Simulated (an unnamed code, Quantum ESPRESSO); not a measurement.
# MgTe (Fm-3m): zone-centre phonons, part 2 of 3

Which modes does MgTe (Fm-3m) have at the zone centre?

Quantum ESPRESSO 7.5; DFT LDA, scalar-relativistic, plane waves, PseudoDojo norm-conserving pseudopotentials.

So far. Step 2 (A probe with smearing): A gap of 0.35 eV opens on this mesh, so the crystal is taken as an insulator; the start stands at -2.3 GPa. Step 4 (Self-consistent run for the response): The cell stands at -0.015 GPa, close enough for phonons. The relaxed cell has a = 5.849 Å (conventional setting).

**5. Linear response at Γ**

At q = 0 one unit cell holds all displacements; symmetry groups them into irreducible representations that are solved one by one. The response to a field gives ε∞ and the Born charges, which polar modes need.

Contents of ph.in:

```
phonons
&inputph
   prefix = 'x'
   outdir = './tmp'
   fildyn = 'g.dyn'
   tr2_ph = 1.0d-18
   epsil = .true.
/
0.000000000 0.000000000 0.000000000
```

Launch:

```sh
$ OMP_NUM_THREADS=1 mpirun -n 4 ph.x -nk 4 -in ph.in > ph.out
```

What it wrote:

```text
[banners, grids, parts of the stress and lines that vanish by symmetry left out]
[banner, memory and clock lines left out]
Program PHONON v.7.5

     ./tmp/x.save/

     IMPORTANT: XC functional enforced from input :
     Exchange-correlation= PW
                           (   1   4   0   0   0   0   0)
     Any further DFT definition will be discarded
     Please, verify this is what you really want

     G-vector sticks info

     Reading collected, re-writing distributed wavefunctions in ./tmp/

     Number and degeneracy of irreps per q-point
       N         xq(1)         xq(2)         xq(3)   N irreps
       1   0.000000000   0.000000000   0.000000000       2
        3   3

     Calculation of q =    0.0000000   0.0000000   0.0000000

     phonons

     bravais-lattice index     =            2
     lattice parameter (alat)  =      11.0521  a.u.
     unit-cell volume          =     337.5008 (a.u.)^3
     number of atoms/cell      =            2
     number of atomic types    =            2
     kinetic-energy cut-off    =      84.0000  Ry
     charge density cut-off    =     336.0000  Ry
     convergence threshold     =      1.0E-18
     beta                      =       0.7000
     number of iterations used =            4
     Exchange-correlation= PW
                           (   1   4   0   0   0   0   0)

     celldm(1)=   11.05210  celldm(2)=    0.00000  celldm(3)=    0.00000
     celldm(4)=    0.00000  celldm(5)=    0.00000  celldm(6)=    0.00000

     crystal axes: (cart. coord. in units of alat)
               a(1) = ( -0.5000  0.0000  0.5000 )
               a(2) = (  0.0000  0.5000  0.5000 )
               a(3) = ( -0.5000  0.5000  0.0000 )

     reciprocal axes: (cart. coord. in units 2 pi/alat)
               b(1) = ( -1.0000 -1.0000  1.0000 )
               b(2) = (  1.0000  1.0000  1.0000 )
               b(3) = ( -1.0000  1.0000 -1.0000 )

     Atoms inside the unit cell:

     Cartesian axes

     site n.  atom      mass           positions (alat units)
        1  Mg     24.3050   tau(    1) = (    0.00000    0.00000    0.00000  )
        2  Te    127.6000   tau(    2) = (   -0.50000    0.50000    0.50000  )

     Computing dynamical matrix for
                    q = (   0.0000000   0.0000000   0.0000000 )

     49 Sym.Ops. (with q -> -q+G )

     G cutoff = 1039.6075  (  35053 G-vectors)     FFT grid: ( 45, 45, 45)
     number of k points=    72
                       cart. coord. in units 2pi/alat
        k(    1) = (   0.0000000   0.0000000   0.0000000), wk =   0.0011574
        k(    2) = (  -0.0833333   0.0833333  -0.0833333), wk =   0.0092593
        k(    3) = (  -0.1666667   0.1666667  -0.1666667), wk =   0.0092593
        [... further k-points left out ...]

     PseudoPot. # 1 for Mg read from file:
     ./pseudo/Mg.upf
     Pseudo is Norm-conserving, Zval = 10.0
     Using radial grid of 1510 points,  4 beta functions with:
                l(1) =   0
                l(2) =   0
                l(3) =   1
                l(4) =   1

     PseudoPot. # 2 for Te read from file:
     ./pseudo/Te.upf
     Pseudo is Norm-conserving + core correction, Zval = 16.0
     Using radial grid of 1278 points,  6 beta functions with:
                l(1) =   0
                l(2) =   0
                l(3) =   1
                l(4) =   1
                l(5) =   2
                l(6) =   2

     Mode symmetry, O_h (m-3m)  point group:

     Electric field:
     Dielectric constant
     Born effective charges as d Force / d E

     Atomic displacements:
     There are    2 irreducible representations

     Representation     1      3 modes -  To be done

     Representation     2      3 modes -  To be done

     Alpha used in Ewald sum =   2.8000

     Electric Fields Calculation

      thresh= 1.000E-02 alpha_mix =  0.700 |ddv_scf|^2 =  1.720E-07

      thresh= 4.147E-05 alpha_mix =  0.700 |ddv_scf|^2 =  2.243E-08

      thresh= 1.498E-05 alpha_mix =  0.700 |ddv_scf|^2 =  3.489E-10

      thresh= 1.868E-06 alpha_mix =  0.700 |ddv_scf|^2 =  3.829E-12

      thresh= 1.957E-07 alpha_mix =  0.700 |ddv_scf|^2 =  1.122E-13

      thresh= 3.350E-08 alpha_mix =  0.700 |ddv_scf|^2 =  2.051E-16

      thresh= 1.432E-09 alpha_mix =  0.700 |ddv_scf|^2 =  7.952E-18

      thresh= 2.820E-10 alpha_mix =  0.700 |ddv_scf|^2 =  1.214E-20

     End of electric fields calculation

          Dielectric constant in cartesian axis

          (       8.978188907      -0.000000000       0.000000000 )
          (      -0.000000000       8.978188907      -0.000000000 )
          (       0.000000000      -0.000000000       8.978188907 )

          Effective charges (d Force / dE) in cartesian axis without acoustic sum rule applied (asr)

           atom    1  Mg    Mean Z*:        2.66891
      Ex  (        2.66891        0.00000        0.00000 )
      Ey  (        0.00000        2.66891       -0.00000 )
      Ez  (        0.00000        0.00000        2.66891 )
           atom    2  Te    Mean Z*:       -2.67401
      Ex  (       -2.67401       -0.00000       -0.00000 )
      Ey  (       -0.00000       -2.67401        0.00000 )
      Ez  (       -0.00000        0.00000       -2.67401 )

          Effective charges Sum: Mean:       -0.00510
             -0.00510       -0.00000       -0.00000
             -0.00000       -0.00510        0.00000
             -0.00000        0.00000       -0.00510

          Effective charges (d Force / dE) in cartesian axis with asr applied:
           atom    1  Mg    Mean Z*:        2.67146
      E*x (        2.67146        0.00000        0.00000 )
      E*y (        0.00000        2.67146       -0.00000 )
      E*z (        0.00000       -0.00000        2.67146 )
           atom    2  Te    Mean Z*:       -2.67146
      E*x (       -2.67146       -0.00000       -0.00000 )
      E*y (       -0.00000       -2.67146        0.00000 )
      E*z (       -0.00000        0.00000       -2.67146 )

     Representation #   1 modes #   1   2   3

     Self-consistent Calculation

      thresh= 1.000E-02 alpha_mix =  0.700 |ddv_scf|^2 =  3.093E-06

      thresh= 1.759E-04 alpha_mix =  0.700 |ddv_scf|^2 =  8.216E-07

      thresh= 9.064E-05 alpha_mix =  0.700 |ddv_scf|^2 =  2.444E-10

      thresh= 1.563E-06 alpha_mix =  0.700 |ddv_scf|^2 =  6.414E-12

      thresh= 2.533E-07 alpha_mix =  0.700 |ddv_scf|^2 =  1.093E-13

      thresh= 3.307E-08 alpha_mix =  0.700 |ddv_scf|^2 =  1.285E-15

[...]
End of self-consistent calculation

     Convergence has been achieved

     Representation #   2 modes #   4   5   6

     Self-consistent Calculation

[...]
thresh= 2.243E-05 alpha_mix =  0.700 |ddv_scf|^2 =  3.262E-09

      thresh= 5.711E-06 alpha_mix =  0.700 |ddv_scf|^2 =  8.544E-11

      thresh= 9.244E-07 alpha_mix =  0.700 |ddv_scf|^2 =  7.190E-13

      thresh= 8.479E-08 alpha_mix =  0.700 |ddv_scf|^2 =  8.151E-15

      thresh= 9.028E-09 alpha_mix =  0.700 |ddv_scf|^2 =  2.053E-16

      thresh= 1.433E-09 alpha_mix =  0.700 |ddv_scf|^2 =  1.077E-18

      thresh= 1.038E-10 alpha_mix =  0.700 |ddv_scf|^2 =  1.952E-20

     End of self-consistent calculation

     Convergence has been achieved

     Number of q in the star =    1
     List of q in the star:
          1   0.000000000   0.000000000   0.000000000

          Dielectric constant in cartesian axis

          (       8.978188907      -0.000000000       0.000000000 )
          (      -0.000000000       8.978188907      -0.000000000 )
          (       0.000000000      -0.000000000       8.978188907 )

          Effective charges (d Force / dE) in cartesian axis without acoustic sum rule applied (asr)

           atom    1  Mg    Mean Z*:        2.66891
      Ex  (        2.66891        0.00000        0.00000 )
      Ey  (        0.00000        2.66891       -0.00000 )
      Ez  (        0.00000        0.00000        2.66891 )
           atom    2  Te    Mean Z*:       -2.67401
      Ex  (       -2.67401       -0.00000       -0.00000 )
      Ey  (       -0.00000       -2.67401        0.00000 )
      Ez  (       -0.00000        0.00000       -2.67401 )

          Effective charges Sum: Mean:       -0.00510
             -0.00510       -0.00000       -0.00000
             -0.00000       -0.00510        0.00000
             -0.00000        0.00000       -0.00510

          Effective charges (d Force / dE) in cartesian axis with asr applied:
           atom    1  Mg    Mean Z*:        2.67146
      E*x (        2.67146        0.00000        0.00000 )
      E*y (        0.00000        2.67146       -0.00000 )
      E*z (        0.00000       -0.00000        2.67146 )
           atom    2  Te    Mean Z*:       -2.67146
      E*x (       -2.67146       -0.00000       -0.00000 )
      E*y (       -0.00000       -2.67146        0.00000 )
      E*z (       -0.00000        0.00000       -2.67146 )

     Diagonalizing the dynamical matrix

     q = (    0.000000000   0.000000000   0.000000000 )

 **************************************************************************
     freq (    1) =       0.105340 [THz] =       3.513756 [cm-1]
     freq (    2) =       0.105340 [THz] =       3.513756 [cm-1]
     freq (    3) =       0.105340 [THz] =       3.513756 [cm-1]
     freq (    4) =       4.822450 [THz] =     160.859626 [cm-1]
     freq (    5) =       4.822450 [THz] =     160.859626 [cm-1]
     freq (    6) =       4.822450 [THz] =     160.859626 [cm-1]
 **************************************************************************

     Mode symmetry, O_h (m-3m)  point group:

     freq (   1-   3) =          3.5  [cm-1]   --> T_1u G_15  G_4- I
     freq (   4-   6) =        160.9  [cm-1]   --> T_1u G_15  G_4- I
```

Numbers from this step:

```
miss of the charge sum rule                                       : 0.005100 e
largest acoustic frequency at the zone centre before the sum rule : 3.51 cm⁻¹
highest optical zone-centre mode (no LO-TO term)                  : 160.9 cm⁻¹
lowest optical zone-centre mode                                   : 160.9 cm⁻¹
mean high-frequency dielectric constant                           : 8.978
largest Born charge in size (third of the trace)                  : 2.674 e
```

Optical modes; normalised displacements of the dynamical-matrix file. Modes at Γ, with each element's share of the kinetic energy:

```
mode  frequency (cm⁻¹)  symmetry  Mg %  Te %
   1             160.9       T1u    84    16
   2             160.9       T1u    84    16
   3             160.9       T1u    84    16
```

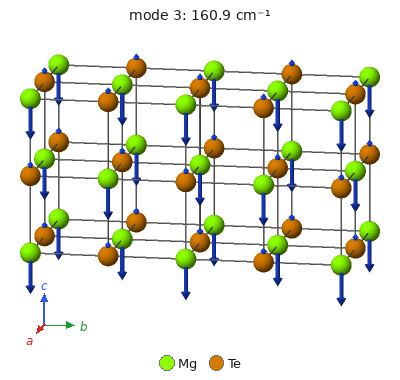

Displacement patterns of mode 3 at Γ; arrows are exaggerated. 1×2×1 conventional cells are drawn. Some periodic images of atoms are drawn too.

Born charge (rows field, columns displacement), before the sum rule (e), principal values of the symmetric part by kind of site:

```
atom  atoms with these values    low  middle   high   mean
 Mg1                        1   2.67    2.67   2.67   2.67
 Te2                        1  -2.67   -2.67  -2.67  -2.67
```

In full for Mg1:

```
2.67 0.00 0.00
0.00 2.67 0.00
0.00 0.00 2.67
```

High-frequency dielectric tensor:

```
8.98 0.00 0.00
0.00 8.98 0.00
0.00 0.00 8.98
```

The acoustic modes at Γ come out as far as 3.5 cm⁻¹ from zero, where they should vanish, a small numerical error; the Born charges miss their sum rule by 0.0051 e, which is good.

**6. Modes with the sum rule**

A rigid shift of the crystal must cost nothing, but grids and finite bases break this; the acoustic sum rule is imposed before the matrix is diagonalised again. With Born charges the intensities follow, and the static dielectric tensor.

Contents of dynmat.in:

```
&input
   fildyn = 'g.dyn'
   asr = 'simple'
   lperm = .true.
/
```

Launch:

```sh
$ dynmat.x -in dynmat.in > dynmat.out
```

What it wrote:

```text
[banner, memory and clock lines left out]
Program DYNMAT v.7.5

     Reading Dynamical Matrix from file g.dyn
     ...Force constants read
     ...epsilon and Z* read
     A direction for q was not specified:TO-LO splitting will be absent

     Polarizability (A^3 units)
     multiply by 0.273269 for Clausius-Mossotti correction
        31.752113   -0.000000    0.000000
        -0.000000   31.752113   -0.000000
         0.000000   -0.000000   31.752113

     IR activities are in (D/A)^2/amu units

# mode   [cm-1]    [THz]      IR
    1     -0.00   -0.0000    0.0000
    2     -0.00   -0.0000    0.0000
    3      0.00    0.0000    0.0000
    4    160.61    4.8150    8.0647
    5    160.61    4.8150    8.0647
    6    160.61    4.8150    8.0647

Electronic dielectric permittivity tensor (relative, adimensional)
         8.978189   -0.000000    0.000000
        -0.000000    8.978189   -0.000000
         0.000000   -0.000000    8.978189

 ... with zone-center polar mode contributions
        22.310948   -0.000000   -0.000000
        -0.000000   22.310948    0.000000
        -0.000000    0.000000   22.310948
```

This step gave:

| Property | Result |
| --- | --- |
| highest optical zone-centre mode (no LO-TO term) | 160.6 cm⁻¹ |
| lowest optical zone-centre mode | 160.6 cm⁻¹ |
| mean static dielectric constant | 22.31 |

Zone-centre frequencies as printed; negative means imaginary. Modes:

| mode | frequency (cm⁻¹) |
| --- | --- |
| 1 | 0 |
| 2 | 0 |
| 3 | 0 |
| 4 | 160.6 |
| 5 | 160.6 |
| 6 | 160.6 |

Degenerate modes summed, no LO-TO term. Infrared lines, with heights relative to the strongest:

```
position (cm⁻¹)  lines merged  label  IR intensity, relative
            161             3    T1u                     100
```

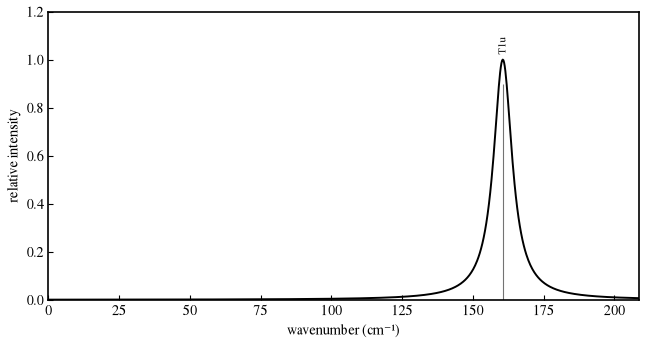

The infrared spectrum, broadened with Lorentzians of width 8 cm⁻¹; bars mark the lines.

Static dielectric tensor (ions relaxed, fixed cell):

```
22.31  0.00  0.00
 0.00 22.31  0.00
 0.00  0.00 22.31
```

The rule moves no optical mode by more than 0.3 cm⁻¹.

**7. Sum rules set otherwise (asr crystal)**

The rule can be imposed in more than one way; the choices should agree where the raw error is small.

Contents of dynmat.in:

```
&input
   fildyn = 'g.dyn'
   asr = 'crystal'
   lperm = .true.
/
```

Launch:

```sh
$ dynmat.x -in dynmat.in > dynmat.out
```

What it wrote:

```text
[banner, memory and clock lines left out]
Program DYNMAT v.7.5

     Reading Dynamical Matrix from file g.dyn
     ...Force constants read
     ...epsilon and Z* read
     Acoustic Sum Rule: || Z*(ASR) - Z*(orig)|| =    6.247658E-03
     Acoustic Sum Rule: ||dyn(ASR) - dyn(orig)||=    2.864424E-04
     A direction for q was not specified:TO-LO splitting will be absent

     Polarizability (A^3 units)
     multiply by 0.273269 for Clausius-Mossotti correction
        31.752113   -0.000000    0.000000
        -0.000000   31.752113   -0.000000
         0.000000   -0.000000   31.752113

     IR activities are in (D/A)^2/amu units

# mode   [cm-1]    [THz]      IR
    1     -0.00   -0.0000    0.0000
    2     -0.00   -0.0000    0.0000
    3      0.00    0.0000    0.0000
    4    160.68    4.8171    8.0647
    5    160.68    4.8171    8.0647
    6    160.68    4.8171    8.0647

Electronic dielectric permittivity tensor (relative, adimensional)
         8.978189   -0.000000    0.000000
        -0.000000    8.978189   -0.000000
         0.000000   -0.000000    8.978189

 ... with zone-center polar mode contributions
        22.299040    0.000000   -0.000000
         0.000000   22.299040    0.000000
        -0.000000    0.000000   22.299040
```

This step gave:

- highest optical zone-centre mode (no LO-TO term): 160.7 cm⁻¹
- lowest optical zone-centre mode: 160.7 cm⁻¹
- mean static dielectric constant: 22.30

Zone-centre frequencies as printed; negative means imaginary. Modes:

| mode | frequency (cm⁻¹) |
| --- | --- |
| 1 | 0 |
| 2 | 0 |
| 3 | 0 |
| 4 | 160.7 |
| 5 | 160.7 |
| 6 | 160.7 |

Against the first rule no mode moves by more than 0.1 cm⁻¹.

**8. Sum rules set otherwise: a sum rule for molecules or wires on a crystal**

This rule also removes rotations, which suits molecules and not a crystal; it is tried to see the harm.

Contents of dynmat.in:

```
&input
   fildyn = 'g.dyn'
   asr = 'zero-dim'
   lperm = .true.
/
```

Launch:

```sh
$ dynmat.x -in dynmat.in > dynmat.out
```

What it wrote:

```text
[banner, memory and clock lines left out]
Program DYNMAT v.7.5

     Reading Dynamical Matrix from file g.dyn
     ...Force constants read
     ...epsilon and Z* read
     Acoustic Sum Rule: || Z*(ASR) - Z*(orig)|| =    5.342918E+00
     Acoustic Sum Rule: ||dyn(ASR) - dyn(orig)||=    1.128433E-01
     A direction for q was not specified:TO-LO splitting will be absent

     Polarizability (A^3 units)
     multiply by 0.273269 for Clausius-Mossotti correction
        31.752113   -0.000000    0.000000
        -0.000000   31.752113   -0.000000
         0.000000   -0.000000   31.752113

     IR activities are in (D/A)^2/amu units

# mode   [cm-1]    [THz]      IR
    1     -0.00   -0.0000    0.0000
    2     -0.00   -0.0000    0.0000
    3     -0.00   -0.0000    0.0000
    4     -0.00   -0.0000    0.0000
    5      0.00    0.0000    0.0000
    6    160.68    4.8171    8.0647

Electronic dielectric permittivity tensor (relative, adimensional)
         8.978189   -0.000000    0.000000
        -0.000000    8.978189   -0.000000
         0.000000   -0.000000    8.978189

 ... with zone-center polar mode contributions
        13.418473   -4.440284   -4.440284
        -4.440284   13.418473    4.440284
        -4.440284    4.440284   13.418473
```

The program raised no error, yet the settings are not those of a careful run.

The fault: a sum rule for molecules or wires on a crystal; 2 optical modes are projected out to zero frequency, as if they were rotations, and the static dielectric tensor is spoilt.

For a crystal the rule has to be 'simple' or 'crystal'.

Zone-centre frequencies as printed; negative means imaginary. Modes:

```
mode  frequency (cm⁻¹)
   1                 0
   2                 0
   3                 0
   4                 0
   5                 0
   6             160.7
```

**9. The LO-TO splitting (1 0 0)**

A longitudinal polar mode sets up a macroscopic field that stiffens it; the term hangs on the direction from which q goes to zero.

Contents of dynmat.in:

```
&input
   fildyn = 'g.dyn'
   asr = 'simple'
   q(1) = 1.0
   q(2) = 0.0
   q(3) = 0.0
/
```

Launch:

```sh
$ dynmat.x -in dynmat.in > dynmat.out
```

What it wrote:

```text
[banner, memory and clock lines left out]
Program DYNMAT v.7.5

     Reading Dynamical Matrix from file g.dyn
     ...Force constants read
     ...epsilon and Z* read

     Polarizability (A^3 units)
     multiply by 0.273269 for Clausius-Mossotti correction
        31.752113   -0.000000    0.000000
        -0.000000   31.752113   -0.000000
         0.000000   -0.000000   31.752113

     IR activities are in (D/A)^2/amu units

# mode   [cm-1]    [THz]      IR
    1     -0.00   -0.0000    0.0000
    2     -0.00   -0.0000    0.0000
    3     -0.00   -0.0000    0.0000
    4    160.61    4.8150    8.0647
    5    160.61    4.8150    8.0647
    6    253.18    7.5903    8.0647
```

Numbers from this step:

| Item | Value |
| --- | --- |
| highest mode moved by the LO-TO term | 253.2 cm⁻¹ |

Zone-centre frequencies as printed; negative means imaginary. Modes:

```csv
mode,frequency (cm⁻¹)
1,0
2,0
3,0
4,160.6
5,160.6
6,253.2
```

The field moves one mode, from 161 to 253 cm⁻¹; the others stay.

(Part 2 of 3 ends here.)

[Host names and launcher messages were left out of these logs when they were recorded.]

[Logs are printed without paths, hosts, clocks, repeated set-up lines and the standing remarks that a program may print on its own settings, such as how far it seeks lower states.]

[Hosts, paths, dates, database ids (printed as entryN), source tags and the programs' standing remarks are cut or masked in the printed files.]
